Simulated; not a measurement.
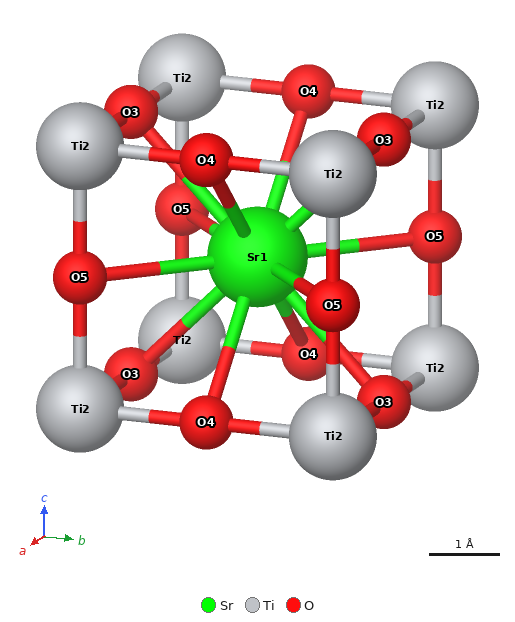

*The structure (ball-and-stick view of the cell of the calculation, seen slightly off an axis; atoms are numbered from 1 in the order of the input).*

Single-point calculation of SrTiO3

SrTiO3 (Pm-3m, 5 atoms in the cell), computed with DFT, PBE, plane waves, PAW, no spin polarisation.

The structure derives from an entry of the Crystallography Open Database. Figures and captions count atoms from 1; the log counts them from 0 in places.

### The input
```yaml
crystal:
  lattice:
    - [3.9402956228, 0.0, 0.0]
    - [0.0, 3.9402956228, 0.0]
    - [0.0, 0.0, 3.9402956228]
  atoms:
    - { symbol: Sr, position: [0.5, 0.5, 0.5] }
    - { symbol: Ti, position: [0.0, 0.0, 0.0] }
    - { symbol: O, position: [0.5, 0.0, 0.0] }
    - { symbol: O, position: [0.0, 0.5, 0.0] }
    - { symbol: O, position: [0.0, 0.0, 0.5] }
basis:
  ecutwfc: 240.0
kpoints:
  mp_grid: { grid: [8, 8, 8] }
hamiltonian:
  xc: pbe
scf:
  occupations: { method: fixed }
output:
  forces: true
  stress: true
  eigenvalues: true
  write_density: true
  write_potential: true
  elf: true
  volumetric_format: npy
```

Launch command:
```bash
dft run input.yaml --threads 1 --pin off --max-ram 2560MiB --backend cpu --events-out ev --progress --plain --runs-dir out
```

### The program's output
```
Warning: basis.ecutwfc = 240 eV is below the records' recommended 420 eV, and the density's cutoff is lower with it unless basis.ecutrho_ratio is high enough to keep the records' density cutoff: compare with a run at a higher cutoff
Engine: dft, x86_64-unknown-linux-gnu
Pseudopotentials: kind: paw
Pseudopotential: Sr, paw, valence charge 10, recommended cutoff 420 eV (normal), Sr.paw
Pseudopotential: Ti, paw, valence charge 12, recommended cutoff 420 eV (normal), Ti.paw
Pseudopotential: O, paw, valence charge 6, recommended cutoff 420 eV (normal), O.paw
Functional definition: PBE
  parameter kappa = 0.804
  parameter beta = 0.06672455060314922
  exchange = pbe_x(kappa = kappa, mu = beta*pi^2/3)
  correlation = pbe_c(beta = beta)
Crystal: 5 atoms, lattice volume = 61.177 Å³
Basis set: ecut = 240 eV, 485 PW (Γ), exchange–correlation on 40×40×40 points (8 copies of the dense FFT grid, shifted against one another)
Bands: 25, of which v1, the nominal top of the filled ones, is band 20 counted from 1 (19 counted from 0)
Symmetry: 48 space group operations
Space group: Pm-3m (ITA 221), of the structure as read, at distance tolerance 3.9e-5 Å
k-points: 35 of 512
Non-local potential: Sr, projectors of the file, l = 0: 3, l = 1: 2, l = 2: 2
Non-local potential: Ti, projectors of the file, l = 0: 3, l = 1: 2, l = 2: 3, l = 3: 1
Non-local potential: O, projectors of the file, l = 0: 2, l = 1: 2, l = 2: 1
PAW form: soft (Blöchl's): semilocal exchange-correlation on the pseudo side does not see the compensation charge
PAW one-centre angular grid: Sr, 110 points (default); XC on 64 Gauss nodes
PAW one-centre angular grid: Ti, 590 points (default); XC on 64 Gauss nodes
PAW one-centre angular grid: O, 110 points (default); XC on 64 Gauss nodes
Initial density: superposition of atomic densities (neutral atoms: chi_scale 0, normalization atom), corrected by the library's trained network
Initial wavefunctions: pseudopotential atomic-orbital guess
Functional: x = pbe(κ = 0.804, μ = 0.2195149727645171), c = pbe(β = 0.06672455060314922)
SCF iter   1: F=—  HF=-7746.553096 eV  |F-HF|=—  |Δ(HF+E_count)|=         —  Δρ=6.52e-2  dr2=9.24e-1  ethr=1.77e-3  ⟨swp⟩=4.4  Hψ=3660  notcnv=0  defer=78
preconditioner: auto → Resta (q_TF=auto, 2.542 Å⁻¹)  ε∞=5.5  [insulator: Δε(μ)=1.752 eV  Ē_g=12.251 eV  n_scr=18 (ndim 8)  ℏωp=26.0 eV  f_vac=0.000  ε∞_Penn≈5.5]
SCF iter   2: F=—  HF=-7746.294987 eV  |F-HF|=—  |Δ(HF+E_count)|=   2.58e-1  Δρ=2.35e-2  dr2=1.40e-1  ethr=1.77e-3  ⟨swp⟩=2.0  Hψ=1763  notcnv=0  defer=76
SCF iter   3: F=—  HF=-7746.287788 eV  |F-HF|=—  |Δ(HF+E_count)|=   7.20e-3  Δρ=1.23e-2  dr2=2.74e-2  ethr=3.50e-4  ⟨swp⟩=2.0  Hψ=1619  notcnv=0  defer=73
SCF iter   4: F=—  HF=-7746.293021 eV  |F-HF|=—  |Δ(HF+E_count)|=   5.23e-3  Δρ=3.83e-3  dr2=3.33e-3  ethr=6.86e-5  ⟨swp⟩=2.0  Hψ=1238  notcnv=0  defer=96
SCF iter   5: F=—  HF=-7746.293846 eV  |F-HF|=—  |Δ(HF+E_count)|=   8.26e-4  Δρ=3.38e-4  dr2=3.04e-5  ethr=8.32e-6  ⟨swp⟩=2.0  Hψ=1230  notcnv=0  defer=96
SCF iter   6: F=—  HF=-7746.283904 eV  |F-HF|=—  |Δ(HF+E_count)|=   9.94e-3  Δρ=7.68e-5  dr2=1.28e-6  ethr=7.60e-8  ⟨swp⟩=2.1  Hψ=1581  notcnv=0  defer=70
SCF iter   7: F=-7746.283904 eV  HF=-7746.283904 eV  |F-HF|=3.66e-8  |Δ(HF+E_count)|=   1.42e-7  Δρ=1.98e-5  dr2=7.32e-8  ethr=2.50e-10  ⟨swp⟩=14.9  Hψ=6909  notcnv=0
SCF 1 converged in 7 iterations: F = -7746.283904 eV  dr2 = 7.32e-8
  greatest PAW one-centre occupation: 1.033 electrons in one spin orbital (limit 2), on the Ti atom at site 1 (counted from 0), in its partial waves of l = 1
```

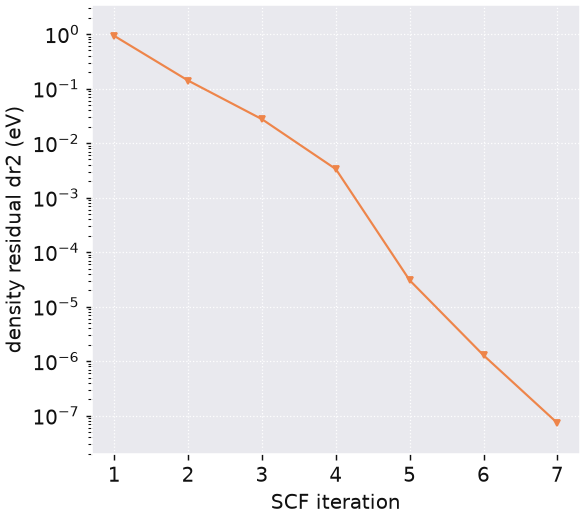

*Convergence of the self-consistent field: density residual dr2 against the SCF iteration.*

The residual falls at every step.

```
SCF converged after 7 iterations
Free energy (F): -7746.283904 eV
Harris-Foulkes:  -7746.283904 eV  (|F-HF|=3.66e-8)
Internal energy: -7746.283904 eV  (E = F + TS)
E sigma→0 (E₀):  -7746.283904 eV
Fermi energy:    9.531194 eV
--- Per-component energies (eV) ---
  E_band       = -226.403145
  E_kinetic    = 1072.833593
  E_local      = -2402.580591  (includes V_loc(G=0)·N_el)
  E_nonlocal   = 322.485243
  E_hartree    = 835.735819
  E_xc         = -504.028468
  E_vxc        = -582.011926  (∫ρ·V_xc dr)
  E_paw        = -4205.366718  (= ΣΔE_a)
  E_vpaw       = -308.643317  (= ΣTr[D̂ρ^β])
  E_aug_tail   = 0.040308  (compensation charges beyond the density's cutoff)
  E_ewald      = -2865.403089
  E_smearing   = -0.000000  (= −TS)
  E_closure    = 0.000000  (closes the sum)
  Σ components = -7746.283904   (vs F -7746.283904, Δ=0.00e0)
--- Forces (eV/Å), atoms counted from 1 ---
  atom   1  Sr     0.00000000     0.00000000     0.00000000
  atom   2  Ti    -0.00000000    -0.00000000    -0.00000000
  atom   3  O      0.00000000    -0.00000000    -0.00000000
  atom   4  O      0.00000000     0.00000000     0.00000000
  atom   5  O      0.00000000     0.00000000     0.00000000
  max |Σ_I F_I| component: 2.95e-29 eV/Å
--- Stress (GPa, compression-positive) ---
       -5.822733       0.000000       0.000000
        0.000000      -5.822733       0.000000
        0.000000       0.000000      -5.822733
  P = ⅓ Tr σ = -5.8227 GPa (-58.227 kbar)
--- Band table (eV; the first three rows and the last of 35) ---
  k-point 0: bands = ["-47.4916", "-23.4926", "-23.4926", "-23.4926", "-23.1612", "-8.1207", "-7.1658", "-7.1658", "-5.1361", "-5.1361", "-5.1361", "7.0358", "7.0358", "7.0358", "8.6149", "8.6149", "8.6149", "9.1696", "9.1696", "9.1696", "11.5082", "11.5082", "11.5082", "13.9057", "13.9057"]
  k-point 1: bands = ["-47.4923", "-23.5410", "-23.5001", "-23.5001", "-23.1549", "-8.1140", "-7.1735", "-7.1678", "-5.1305", "-5.1305", "-5.0618", "6.7586", "7.0054", "7.0054", "8.3433", "8.3765", "8.3765", "8.7766", "9.0999", "9.0999", "11.5378", "11.8188", "11.8188", "13.8636", "14.2927"]
  k-point 2: bands = ["-47.4936", "-23.6175", "-23.5094", "-23.5094", "-23.1400", "-8.1392", "-7.1565", "-7.1203", "-5.1181", "-5.1181", "-4.8963", "6.0618", "6.9050", "6.9050", "7.9303", "7.9447", "7.9447", "8.0223", "9.0564", "9.0564", "11.6157", "12.3982", "12.3982", "13.8270", "14.9998"]
  k-point 34: bands = ["-47.4964", "-23.6548", "-23.6548", "-23.6548", "-23.1107", "-6.9057", "-6.9057", "-6.9057", "-5.3814", "-5.3814", "-5.3814", "5.0872", "5.3698", "5.3698", "5.9753", "5.9753", "5.9753", "9.3904", "9.3904", "9.3904", "13.7557", "13.7557", "13.7557", "16.4451", "16.4451"]
```

### Results in brief

```tsv
quantity	value
outcome	converged
space group (tolerance 0.01 Å)	Pm-3m (221)
electrons treated	40
free energy	−7746.2839 eV
Fermi energy	9.531 eV
gap on the k-point mesh	1.98 eV
pressure	−5.82 GPa
largest force (length of the vector)	under 0.001 eV/Å
hardware	1 thread of AMD EPYC (Zen 3), 189 GiB of memory available, shared host
wall time	6.6 s
peak memory	0.33 GiB
```

### Notes

Settings chosen away from the usual ones: volume x 1.03. These settings are looser than, or depart from, a standard set-up, so the numbers are not reference values for this system. The program warns: the cutoff is below the recommended one.
